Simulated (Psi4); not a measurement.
# CSeO (carbonyl selenide): a chain of runs

We compute a structure relaxation (HF/6-31G**), then the harmonic vibrations (HF/6-31G**) of CSeO (carbonyl selenide). 

Program for the calculation: Psi4 1.11.

**Measured values to compare with.**

NIST CCCBDB quotes, for the gas: dipole moment 0.75 D.

The runs below are set against these values where they give the same quantity.

### Step 1. The structure to begin with

CSeO: 3 atoms, total charge 0, spin state singlet. SMILES: `O=C=[Se]`. All atoms were displaced at random from a relaxed shape. The run starts from this shape.

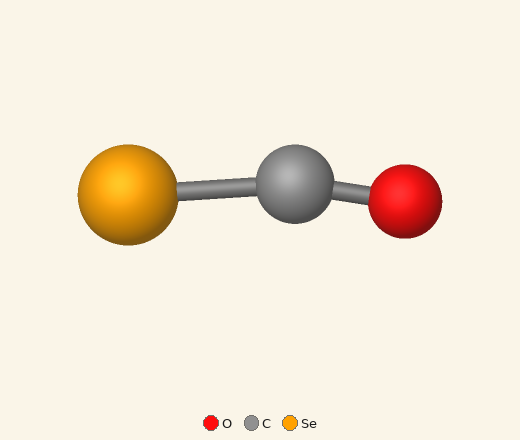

Viewed from a chosen angle; oxygen red, carbon grey, selenium orange.

### Step 2. A geometry optimisation at HF/6-31G(d,p) (density fitting with def2-universal-jkfit, Cartesian functions) (run 1)

job.dat reads:

```
memory 1600 mb

molecule {
  0 1
  O     -0.815998     0.995654    -0.405376
  C     -0.133298     0.171402     0.075202
  Se     1.000769    -1.136996     0.417672
  symmetry c1
}

set {
  geom_maxiter 60
  df_basis_scf def2-universal-jkfit
}

e, wfn = opt("scf/6-31G**", return_wfn=True)
```

Command:

```sh
$ psi4 -n 1 job.dat job.out
```

job.out:

```text
[...]
  Running in c1 symmetry.
[...]
  Nuclear repulsion =  132.106030857307076
[...]
  Multiplicity = 1
[...]
  Nalpha       = 24
  Nbeta        = 24
[...]
    Number of basis functions: 65
[...]
   @DF-RHF iter   1: -2511.62949118312054   -2.96898e+00   2.97263e-02 ADIIS/DIIS
[...]
   @DF-RHF iter  16: -2512.28159742189609    9.09495e-13   3.46029e-09 DIIS
[...]
    Orbital Energies [Eh]
    ---------------------
    Doubly Occupied:
       1A   -460.870000     2A    -60.693250     3A    -54.300167
       4A    -54.298449     5A    -54.298449     6A    -20.693743
       7A    -11.450673     8A     -8.941619     9A     -6.678897
      10A     -6.668463    11A     -6.668463    12A     -2.646892
      13A     -2.640530    14A     -2.640530    15A     -2.629653
      16A     -2.629652    17A     -1.548924    18A     -1.019363
      19A     -0.796487    20A     -0.678002    21A     -0.678002
      22A     -0.611903    23A     -0.380888    24A     -0.380888
[...]
  @DF-RHF Final Energy: -2512.28159742189609
   => Energetics <=
    Nuclear Repulsion Energy =            135.3303759655445333
    One-Electron Energy =               -3765.5361758261310570
    Two-Electron Energy =                1117.9242024386905996
    Total Energy =                      -2512.2815974218956399
[...]
 Multipole Moments:
 ------------------------------------------------------------------------------------
     Multipole            Electronic (a.u.)      Nuclear  (a.u.)        Total (a.u.)
 ------------------------------------------------------------------------------------
 L = 1.  Multiply by 2.5417464519 to convert [e a0] to [Debye]
 Dipole X            :         -0.0000455            0.0000494            0.0000038
 Dipole Y            :          0.0000000            0.0000000            0.0000000
 Dipole Z            :         -6.9511045            6.9447152           -0.0063893
 Magnitude           :                                                    0.0063893
[...]
  -Total Gradient:
     Atom            X                  Y                   Z
    ------   -----------------  -----------------  -----------------
       1       -0.000000681937    -0.000000006880    -0.000172021462
       2        0.000001125474     0.000000012957     0.000114555600
       3       -0.000000443537    -0.000000006077     0.000057465891
[...]
    Final optimized geometry and variables:
    Molecular point group: c1
    Full point group: C_inf_v
    Geometry (in Angstrom), charge = 0, multiplicity = 1:
    O            0.000012497659    -0.000000000000     2.240611313617
    C            0.000012497659     0.000000000000     1.114730498439
    SE          -0.000004377954    -0.000000000000    -0.615832014829
    Psi4 run time: 0:00:05.67
[...]
```

The script printed:

```text
Optimizer: Optimization complete!
```

Run time: 6.9 s. Hardware: 1 thread of Intel Xeon at 2.60GHz (Ice Lake), shared host; peak memory 0.25 GiB.

The path in brief:

```tsv
step	energy from the first frame kept (eV)	largest force (eV/Å)
0	0.0000	5.6571
1	-0.2374	0.6430
2	-0.2601	0.3859
3	-0.2621	0.0924
4	-0.2623	0.0088
```

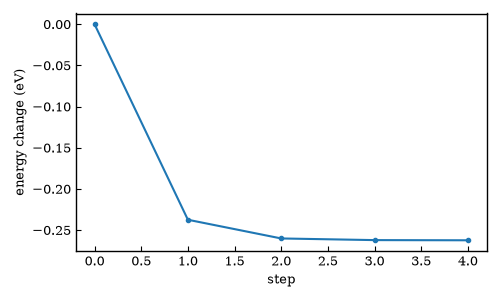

Energy along the run.

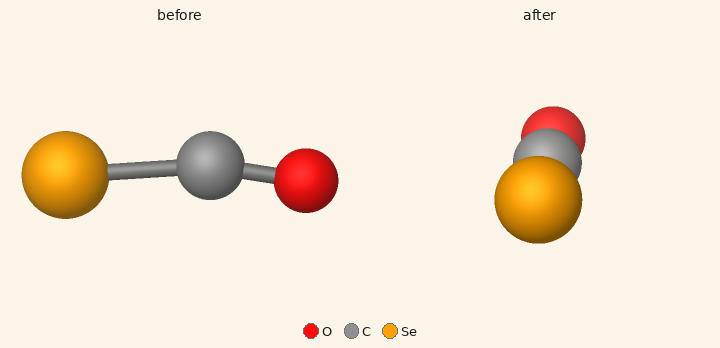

Before and after, at one scale.

After the run. Bond lengths: O1–C2 1.126 Å, C2–Se3 1.731 Å. Angles: O1–C2–Se3 180.0°.

### Step 3. The harmonic vibrations at HF/6-31G(d,p) (Cartesian functions) (run 2)

calc.dat reads:

```
memory 1.6 GB

molecule mol {
  0 1
  O      0.000000     0.000000    -1.327442
  C      0.000000     0.000000    -0.201561
  Se     0.000000     0.000000     1.529002
}

set globals {
  basis                      6-31G**
  reference                  rhf
  t                          298.15
  rotational_symmetry_number 1
  df_basis_scf               def2-universal-jkfit
  scf_type                   pk
}

freq('scf')
print_variables()
```

Command:

```sh
$ psi4 -i calc.dat -o calc.out -n 1
```

calc.out, cut to the lines that bear on the results:

```text
[...]
  Running in c2v symmetry.
[...]
  Nuclear repulsion =  135.330342874421518
[...]
  Multiplicity = 1
[...]
  Nalpha       = 24
  Nbeta        = 24
[...]
    Number of basis functions: 65
[...]
   @RHF iter   1: -2511.66719968170491   -2.82875e+00   4.93250e-02 ADIIS/DIIS
[...]
  -Total Gradient:
     Atom            X                  Y                   Z
    ------   -----------------  -----------------  -----------------
       1        0.000000000000     0.000000000000     0.000096419881
       2        0.000000000000     0.000000000000    -0.000007276386
       3        0.000000000000     0.000000000000    -0.000089143577
[...]
   @RHF iter  12: -2512.28176753461639   -1.81899e-12   5.31402e-09 DIIS
[...]
    Orbital Energies [Eh]
    ---------------------
    Doubly Occupied:
       1A1  -460.869979     2A1   -60.693233     3A1   -54.300154
       1B1   -54.298437     1B2   -54.298437     4A1   -20.693707
       5A1   -11.450618     6A1    -8.941609     7A1    -6.678888
[...]
  @RHF Final Energy: -2512.28176753461639
   => Energetics <=
    Nuclear Repulsion Energy =            135.3303428744215182
    One-Electron Energy =               -3765.5369721231309086
    Two-Electron Energy =                1117.9248617140931401
    Total Energy =                      -2512.2817675346159376
[...]
 Multipole Moments:
 ------------------------------------------------------------------------------------
     Multipole            Electronic (a.u.)      Nuclear  (a.u.)        Total (a.u.)
 ------------------------------------------------------------------------------------
 L = 1.  Multiply by 2.5417464519 to convert [e a0] to [Debye]
 Dipole X            :          0.0000000            0.0000000            0.0000000
 Dipole Y            :          0.0000000            0.0000000            0.0000000
[...]
  ==> Harmonic Vibrational Analysis <==
[...]
  Freq [cm^-1]                 505.6078            505.6078            630.2952
[...]
  IR activ [km/mol]             9.9773              9.9773             31.0932
[...]
  Freq [cm^-1]                2309.4100
[...]
  IR activ [km/mol]           1143.6860
[...]
  Total E_0, Enthalpy at 0 [K]                                                        -2512.27276668 [Eh]
[...]
  Total H, Enthalpy at  298.15 [K]                                                    -2512.26887786 [Eh]
[...]
  Total G, Gibbs energy at  298.15 [K]                                                -2512.29653549 [Eh]
[...]
```

Standard output:

```text
Warning: used thermodynamics relations inappropriate for low-frequency modes: ['505.6078' '505.6078']
```

Wall time 20 s (1 thread of Intel Xeon at 2.60GHz (Ice Lake), shared host); peak memory 0.28 GiB.

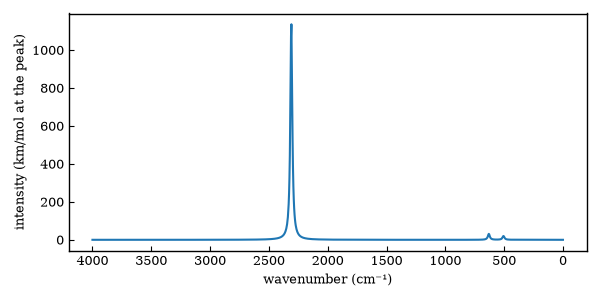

Harmonic infrared spectrum, unscaled, lines broadened by 10 cm⁻¹.

### Step 4. Summary of results

```
                                                                    quantity             value
                                  run 1, HF/6-31G**: total energy at the end    -2512.28160 Eh
                                            run 1, HF/6-31G**: dipole moment            0.02 D
                                              run 1, HF/6-31G**: HOMO energy         -10.36 eV
                                              run 1, HF/6-31G**: LUMO energy           3.16 eV
                                            run 1, HF/6-31G**: HOMO–LUMO gap          13.52 eV
                                             run 2, HF/6-31G**: total energy    -2512.28177 Eh
                               run 2, HF/6-31G**: lowest harmonic wavenumber          506 cm⁻¹
                              run 2, HF/6-31G**: highest harmonic wavenumber         2309 cm⁻¹
                                        run 2, HF/6-31G**: zero-point energy       23.6 kJ/mol
run 2, HF/6-31G**: ideal-gas entropy at 298.15 K (symmetry number 1 as used)  58.2 cal/(mol K)
```

In words: The optimisation (run 1, HF/6-31G**) took 5 steps and changed the energy by -0.262 eV. All 4 modes (run 2, HF/6-31G**) are real, so the shape is a minimum at this level. At HF/6-31G**: Experiment gives 0.75 D for the dipole moment (NIST CCCBDB), so the computed value is 0.73 D (98 %) too low.
